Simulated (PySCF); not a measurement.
# SrBe at other levels of theory

Aim: see what other levels and later steps give for SrBe.

Program: PySCF 2.14.0. Level of theory: method and basis as typed in the scripts. These are calculated values, not measurements.

4 further runs of the same task are left out: 1 for a known fault of the program, 3 that didn't finish.

**1. The starting structure**

SrBe: 2 atoms, charge 0, spin multiplicity 1.

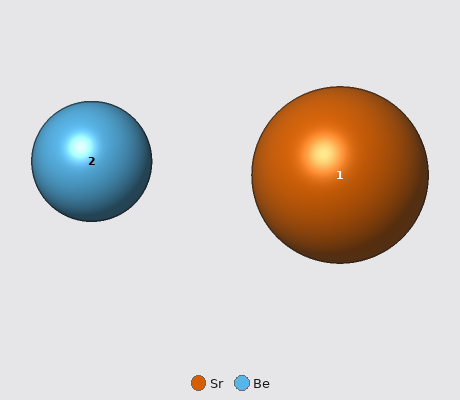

Start geometry, drawn with strontium orange, beryllium blue; atoms are numbered from 1 in the order of the file.

**2. The base run**

File input.py:

```python
from pyscf import gto, dft

mol = gto.M(
    atom='Sr 0 0 0; Be 0 0 2.67',
    basis='def2-svp',
    ecp={'Sr': 'def2-svp'},
    charge=0,
    spin=0,
    verbose=4,
)
mf = dft.RKS(mol, xc='b3pw91')
mf.kernel()
mf.stability(internal=True, external=True)
mf.dip_moment()
print('orbital energies (hartree):', mf.mo_energy[..., max(0, mol.nelec[1]-3):mol.nelec[0]+3].round(4))
```

Run with:

```console
$ OMP_NUM_THREADS=1 python input.py
```

Output:

```text
PySCF version 2.14.0

[INPUT] verbose = 4
[INPUT] num. atoms = 2
[INPUT] num. electrons = 14
[INPUT] charge = 0
[INPUT] spin (= nelec alpha-beta = 2S) = 0
[INPUT] symmetry False subgroup None
[INPUT] Mole.unit = angstrom
[INPUT] Symbol           X                Y                Z      unit          X                Y                Z       unit  Magmom
[INPUT]  1 Sr     0.000000000000   0.000000000000   0.000000000000 AA    0.000000000000   0.000000000000   0.000000000000 Bohr   0.0
[INPUT]  2 Be     0.000000000000   0.000000000000   2.670000000000 AA    0.000000000000   0.000000000000   5.045568752589 Bohr   0.0

nuclear repulsion = 7.92774847820225
number of shells = 14
number of NR pGTOs = 68
number of NR cGTOs = 32
basis = def2-svp
ecp = {'Sr': 'def2-svp'}

******** <class 'pyscf.dft.rks.RKS'> ********
method = RKS
initial guess = minao
damping factor = 0
level_shift factor = 0
DIIS = <class 'pyscf.scf.diis.CDIIS'>
diis_start_cycle = 1
diis_space = 8
diis_damp = 0
SCF conv_tol = 1e-09
SCF conv_tol_grad = None
SCF max_cycles = 50
direct_scf = True
direct_scf_tol = 1e-13
XC library pyscf.dft.libxc version 7.0.0
    S. Lehtola, C. Steigemann, M. J.T. Oliveira, and M. A.L. Marques.,  SoftwareX 7, 1–5 (2018)
XC functionals = b3pw91
    A. D. Becke.,  J. Chem. Phys. 98, 5648 (1993)
radial grids:
    Treutler-Ahlrichs [JCP 102, 346 (1995); DOI:10.1063/1.469408] (M4) radial grids

becke partition: Becke, JCP 88, 2547 (1988); DOI:10.1063/1.454033
pruning grids: <function nwchem_prune>
grids dens level: 3
symmetrized grids: False
atomic radii adjust function: <function treutler_atomic_radii_adjust>
small_rho_cutoff = 0
Set gradient conv threshold to 3.16228e-05
Initial guess from minao.
tot grids = 35632
init E= -33.6312147777162

WARN: HOMO -0.039217086916762 == LUMO -0.0392170869167566

cycle= 1 E= -44.0900636567652  delta_E= -10.5  |g|= 1.74  |ddm|= 3.78
  HOMO = -0.346223230486802  LUMO = -0.342423563009457  gap/eV = 0.10339
cycle= 2 E= -43.6607785864237  delta_E= 0.429  |g|= 0.952  |ddm|= 5.56
  HOMO = -0.127077979265702  LUMO = -0.11879090868988  gap/eV = 0.22550
cycle= 3 E= -44.8260514705208  delta_E= -1.17  |g|= 0.795  |ddm|= 4.94
  HOMO = -0.0481259673445296  LUMO = -0.0354041447422267  gap/eV = 0.34618
cycle= 4 E= -45.1452207113512  delta_E= -0.319  |g|= 0.413  |ddm|= 1.15

WARN: HOMO -0.0798826396894596 == LUMO -0.0789863517545414

cycle= 5 E= -45.3065044935835  delta_E= -0.161  |g|= 0.165  |ddm|= 2.55
  HOMO = -0.122348571259363  LUMO = -0.102343546667384  gap/eV = 0.54436
cycle= 6 E= -45.3282601198939  delta_E= -0.0218  |g|= 0.0295  |ddm|= 0.877
  HOMO = -0.13347381091405  LUMO = -0.0911141483821547  gap/eV = 1.15267
cycle= 7 E= -45.3273494743699  delta_E= 0.000911  |g|= 0.037  |ddm|= 0.343
  HOMO = -0.132205485674577  LUMO = -0.0869455123271321  gap/eV = 1.23159
cycle= 8 E= -45.3289694281163  delta_E= -0.00162  |g|= 0.00207  |ddm|= 0.168
  HOMO = -0.131671498910744  LUMO = -0.0851849919300567  gap/eV = 1.26496
cycle= 9 E= -45.32897475048  delta_E= -5.32e-06  |g|= 0.00134  |ddm|= 0.0452
  HOMO = -0.131766530382482  LUMO = -0.0853869359849307  gap/eV = 1.26205
cycle= 10 E= -45.3289761199781  delta_E= -1.37e-06  |g|= 0.000608  |ddm|= 0.00799
  HOMO = -0.131765310161648  LUMO = -0.0854267515699479  gap/eV = 1.26094
cycle= 11 E= -45.3289765063243  delta_E= -3.86e-07  |g|= 5.51e-05  |ddm|= 0.00254
  HOMO = -0.131778856268119  LUMO = -0.0854357521477433  gap/eV = 1.26106
cycle= 12 E= -45.3289765100537  delta_E= -3.73e-09  |g|= 2.03e-05  |ddm|= 0.00035
  HOMO = -0.131777954713219  LUMO = -0.0854341799168909  gap/eV = 1.26108
cycle= 13 E= -45.3289765104986  delta_E= -4.45e-10  |g|= 4.56e-07  |ddm|= 8.69e-05
  HOMO = -0.131777753792619  LUMO = -0.0854338619025727  gap/eV = 1.26108
Extra cycle  E= -45.328976510499  delta_E= -4.12e-13  |g|= 3.92e-07  |ddm|= 5.8e-06
converged SCF energy = -45.328976510499
rhf_internal: lowest eigs of H = [0.05614918 0.05615486 0.27061872]
<class 'pyscf.dft.rks.RKS'> wavefunction is stable in the internal stability analysis
rhf_real2complex: lowest eigs of H = [0.00988188 0.00988218 0.03258537]
<class 'pyscf.dft.rks.RKS'> wavefunction is stable in the real -> complex stability analysis
rhf_external: lowest eigs of H = [-0.01928773 -0.01928766 -0.01696007]
<class 'pyscf.dft.rks.RKS'> wavefunction has an RHF/RKS -> UHF/UKS instability
Dipole moment(X, Y, Z, Debye):  0.00000,  0.00000, -0.41436
orbital energies (hartree): [-0.906  -0.2596 -0.1318 -0.0854 -0.0854 -0.0684]
```

Wall time 4.7 s (1 thread of Intel Xeon Platinum 8375C at 2.90GHz, shared host); peak memory 0.21 GiB.

Base result: E(SCF) = -45.328977 Eh, 13 cycles, μ = 0.41 D, internal stable; real -> complex stable; RHF/RKS -> UHF/UKS unstable.

The bond length is a typed value, not an optimised one.

**3. MP2 (RHF)**

Variant 1 changes step after the SCF: stability → mp2; SCF type: RKS → RHF; functional: b3pw91 → none (Hartree–Fock).

input.py, as its differences from that of step 2:

```diff
@@ -1,2 +1,2 @@
-from pyscf import gto, dft
+from pyscf import gto, scf, mp
 
@@ -10,5 +10,5 @@
 )
-mf = dft.RKS(mol, xc='b3pw91')
+mf = scf.RHF(mol)
 mf.kernel()
-mf.stability(internal=True, external=True)
+mp.MP2(mf).kernel()
 mf.dip_moment()
```

Run with:

```console
$ OMP_NUM_THREADS=1 python input.py
```

Output:

```text
PySCF version 2.14.0

[INPUT] verbose = 4
[INPUT] num. atoms = 2
[INPUT] num. electrons = 14
[INPUT] charge = 0
[INPUT] spin (= nelec alpha-beta = 2S) = 0
[INPUT] symmetry False subgroup None
[INPUT] Mole.unit = angstrom
[INPUT] Symbol           X                Y                Z      unit          X                Y                Z       unit  Magmom
[INPUT]  1 Sr     0.000000000000   0.000000000000   0.000000000000 AA    0.000000000000   0.000000000000   0.000000000000 Bohr   0.0
[INPUT]  2 Be     0.000000000000   0.000000000000   2.670000000000 AA    0.000000000000   0.000000000000   5.045568752589 Bohr   0.0

nuclear repulsion = 7.92774847820225
number of shells = 14
number of NR pGTOs = 68
number of NR cGTOs = 32
basis = def2-svp
ecp = {'Sr': 'def2-svp'}

******** <class 'pyscf.scf.hf.RHF'> ********
method = RHF
initial guess = minao
damping factor = 0
level_shift factor = 0
DIIS = <class 'pyscf.scf.diis.CDIIS'>
diis_start_cycle = 1
diis_space = 8
diis_damp = 0
SCF conv_tol = 1e-09
SCF conv_tol_grad = None
SCF max_cycles = 50
direct_scf = True
direct_scf_tol = 1e-13
Set gradient conv threshold to 3.16228e-05
Initial guess from minao.
init E= -33.8775793772206
  HOMO = 0.0494325795766573  LUMO = 0.0594396710501131  gap/eV = 0.27231
cycle= 1 E= -44.4318655176482  delta_E= -10.6  |g|= 0.938  |ddm|= 15.4
  HOMO = -0.201982207604296  LUMO = -0.125097881065611  gap/eV = 2.09213
cycle= 2 E= -44.8381571224946  delta_E= -0.406  |g|= 0.0885  |ddm|= 13.3
  HOMO = -0.157623864964378  LUMO = -0.00553013527551229  gap/eV = 4.13868
cycle= 3 E= -44.8443486839622  delta_E= -0.00619  |g|= 0.0194  |ddm|=  1.7
  HOMO = -0.159633421779943  LUMO = 0.0016641078735673  gap/eV = 4.38913
cycle= 4 E= -44.8454865169574  delta_E= -0.00114  |g|= 0.0111  |ddm|= 0.575
  HOMO = -0.159458667226247  LUMO = 0.00499963526155309  gap/eV = 4.47514
cycle= 5 E= -44.8459811560644  delta_E= -0.000495  |g|= 0.00565  |ddm|= 0.297
  HOMO = -0.159305062629735  LUMO = 0.0054803184109234  gap/eV = 4.48404
cycle= 6 E= -44.8461403703669  delta_E= -0.000159  |g|= 0.00223  |ddm|= 0.136
  HOMO = -0.15933817284264  LUMO = 0.00604964227096062  gap/eV = 4.50043
cycle= 7 E= -44.8461605330001  delta_E= -2.02e-05  |g|= 0.000476  |ddm|= 0.0403
  HOMO = -0.159308365315477  LUMO = 0.00595926485910929  gap/eV = 4.49716
cycle= 8 E= -44.8461611453267  delta_E= -6.12e-07  |g|= 8.53e-05  |ddm|= 0.00913
  HOMO = -0.159312538694965  LUMO = 0.00594744172630537  gap/eV = 4.49695
cycle= 9 E= -44.8461611614105  delta_E= -1.61e-08  |g|= 9.66e-06  |ddm|= 0.00222
  HOMO = -0.159309140619988  LUMO = 0.0059486344237594  gap/eV = 4.49689
cycle= 10 E= -44.8461611615189  delta_E= -1.08e-10  |g|= 1.48e-06  |ddm|= 0.000214
  HOMO = -0.159309477549932  LUMO = 0.00594822541820083  gap/eV = 4.49689
Extra cycle  E= -44.8461611615228  delta_E= -3.94e-12  |g|= 6.44e-07  |ddm|= 1.68e-05
converged SCF energy = -44.8461611615228

******** <class 'pyscf.mp.mp2.RMP2'> ********
nocc = 7, nmo = 32
E(RMP2) = -44.9607319316108  E_corr = -0.114570770087967
E(SCS-RMP2) = -44.9604673774233  E_corr = -0.114306215900491
E_corr(same-spin) = -0.0267446633135427
E_corr(oppo-spin) = -0.0878261067744247
Dipole moment(X, Y, Z, Debye): -0.00000,  0.00000,  1.49769
orbital energies (hartree): [-1.0968 -0.3561 -0.1593  0.0059  0.0059  0.0218]
```

Run time: 0.77 s. Hardware: 1 thread of Intel Xeon Platinum 8375C at 2.90GHz, shared host.

This run: E(SCF) = -44.846161 Eh, 10 cycles, E(MP2) − E(SCF) = -0.11457 Eh, μ = 1.50 D (reversed against the base) (of the SCF density).

**4. Hse06**

Variant 2 changes functional: b3pw91 → hse06.

input.py, as its differences from that of step 2:

```diff
@@ -10,3 +10,3 @@
 )
-mf = dft.RKS(mol, xc='b3pw91')
+mf = dft.RKS(mol, xc='hse06')
 mf.kernel()
```

Run with:

```console
$ OMP_NUM_THREADS=1 python input.py
```

Output:

```text
PySCF version 2.14.0

[INPUT] verbose = 4
[INPUT] num. atoms = 2
[INPUT] num. electrons = 14
[INPUT] charge = 0
[INPUT] spin (= nelec alpha-beta = 2S) = 0
[INPUT] symmetry False subgroup None
[INPUT] Mole.unit = angstrom
[INPUT] Symbol           X                Y                Z      unit          X                Y                Z       unit  Magmom
[INPUT]  1 Sr     0.000000000000   0.000000000000   0.000000000000 AA    0.000000000000   0.000000000000   0.000000000000 Bohr   0.0
[INPUT]  2 Be     0.000000000000   0.000000000000   2.670000000000 AA    0.000000000000   0.000000000000   5.045568752589 Bohr   0.0

nuclear repulsion = 7.92774847820225
number of shells = 14
number of NR pGTOs = 68
number of NR cGTOs = 32
basis = def2-svp
ecp = {'Sr': 'def2-svp'}

******** <class 'pyscf.dft.rks.RKS'> ********
method = RKS
initial guess = minao
damping factor = 0
level_shift factor = 0
DIIS = <class 'pyscf.scf.diis.CDIIS'>
diis_start_cycle = 1
diis_space = 8
diis_damp = 0
SCF conv_tol = 1e-09
SCF conv_tol_grad = None
SCF max_cycles = 50
direct_scf = True
direct_scf_tol = 1e-13
XC library pyscf.dft.libxc version 7.0.0
    S. Lehtola, C. Steigemann, M. J.T. Oliveira, and M. A.L. Marques.,  SoftwareX 7, 1–5 (2018)
XC functionals = hse06
    J. Heyd, G. E. Scuseria, and M. Ernzerhof.,  J. Chem. Phys. 118, 8207 (2003)
    J. Heyd, G. E. Scuseria, and M. Ernzerhof.,  J. Chem. Phys. 124, 219906 (2006)
    A. V. Krukau, O. A. Vydrov, A. F. Izmaylov, and G. E. Scuseria.,  J. Chem. Phys. 125, 224106 (2006)
radial grids:
    Treutler-Ahlrichs [JCP 102, 346 (1995); DOI:10.1063/1.469408] (M4) radial grids

becke partition: Becke, JCP 88, 2547 (1988); DOI:10.1063/1.454033
pruning grids: <function nwchem_prune>
grids dens level: 3
symmetrized grids: False
atomic radii adjust function: <function treutler_atomic_radii_adjust>
small_rho_cutoff = 0
Set gradient conv threshold to 3.16228e-05
Initial guess from minao.
tot grids = 35632
init E= -33.5754480295691

WARN: HOMO -0.0460246701869454 == LUMO -0.04602467018694

cycle= 1 E= -43.9905661958903  delta_E= -10.4  |g|= 1.78  |ddm|= 3.79
  HOMO = -0.360125254549603  LUMO = -0.355989798742637  gap/eV = 0.11253
cycle= 2 E= -43.5811666760654  delta_E= 0.409  |g|= 0.96  |ddm|= 5.57
  HOMO = -0.139264819914837  LUMO = -0.135591304864531  gap/eV = 0.09996
cycle= 3 E= -44.7421959922706  delta_E= -1.16  |g|= 0.816  |ddm|= 4.98
  HOMO = -0.0527995265440024  LUMO = -0.0471771298810237  gap/eV = 0.15299
cycle= 4 E= -45.0782052567555  delta_E= -0.336  |g|= 0.428  |ddm|=  1.2
  HOMO = -0.0927886567595229  LUMO = -0.0733139749751786  gap/eV = 0.52993
cycle= 5 E= -45.2495301671183  delta_E= -0.171  |g|= 0.16  |ddm|= 2.37
  HOMO = -0.119969964047375  LUMO = -0.106444290323385  gap/eV = 0.36805
cycle= 6 E= -45.2703602533596  delta_E= -0.0208  |g|= 0.0449  |ddm|= 0.968
  HOMO = -0.123080895809514  LUMO = -0.0967622198885608  gap/eV = 0.71617
cycle= 7 E= -45.2712230894227  delta_E= -0.000863  |g|= 0.016  |ddm|= 0.147
  HOMO = -0.122104117749279  LUMO = -0.0940185922938264  gap/eV = 0.76425
cycle= 8 E= -45.2714192871644  delta_E= -0.000196  |g|= 0.00915  |ddm|= 0.114
  HOMO = -0.122102206562753  LUMO = -0.0938737217161476  gap/eV = 0.76814
cycle= 9 E= -45.2715291363987  delta_E= -0.00011  |g|= 0.000983  |ddm|= 0.0496
  HOMO = -0.122244937420255  LUMO = -0.0940160536910114  gap/eV = 0.76815
cycle= 10 E= -45.2715303000787  delta_E= -1.16e-06  |g|= 0.000393  |ddm|= 0.00844
  HOMO = -0.122226209360064  LUMO = -0.0940181207557394  gap/eV = 0.76758
cycle= 11 E= -45.2715304492002  delta_E= -1.49e-07  |g|= 0.000114  |ddm|= 0.00121
  HOMO = -0.122230845374955  LUMO = -0.0940276428735111  gap/eV = 0.76745
cycle= 12 E= -45.2715304644645  delta_E= -1.53e-08  |g|= 8.21e-06  |ddm|= 0.000546
  HOMO = -0.12223109347717  LUMO = -0.0940276353429565  gap/eV = 0.76746
cycle= 13 E= -45.2715304645328  delta_E= -6.82e-11  |g|= 8.4e-07  |ddm|= 3.16e-05
  HOMO = -0.122230911171114  LUMO = -0.0940271739076312  gap/eV = 0.76746
Extra cycle  E= -45.2715304645262  delta_E= 6.58e-12  |g|= 2.63e-06  |ddm|= 1.45e-05
converged SCF energy = -45.2715304645262
rhf_internal: lowest eigs of H = [0.05940371 0.05940403 0.27299244]
<class 'pyscf.dft.rks.RKS'> wavefunction is stable in the internal stability analysis
rhf_real2complex: lowest eigs of H = [0.00902936 0.00902941 0.03278957]
<class 'pyscf.dft.rks.RKS'> wavefunction is stable in the real -> complex stability analysis
rhf_external: lowest eigs of H = [-0.01966689 -0.01966656 -0.01664557]
<class 'pyscf.dft.rks.RKS'> wavefunction has an RHF/RKS -> UHF/UKS instability
Dipole moment(X, Y, Z, Debye): -0.00000,  0.00000, -0.35655
orbital energies (hartree): [-0.9024 -0.2514 -0.1222 -0.094  -0.094  -0.0756]
```

Wall time 7.8 s (1 thread of Intel Xeon Platinum 8375C at 2.90GHz, shared host).

Outcome: E(SCF) = -45.271530 Eh, 13 cycles, μ = 0.36 D, internal stable; real -> complex stable; RHF/RKS -> UHF/UKS unstable.

[end of part 1 of 2]
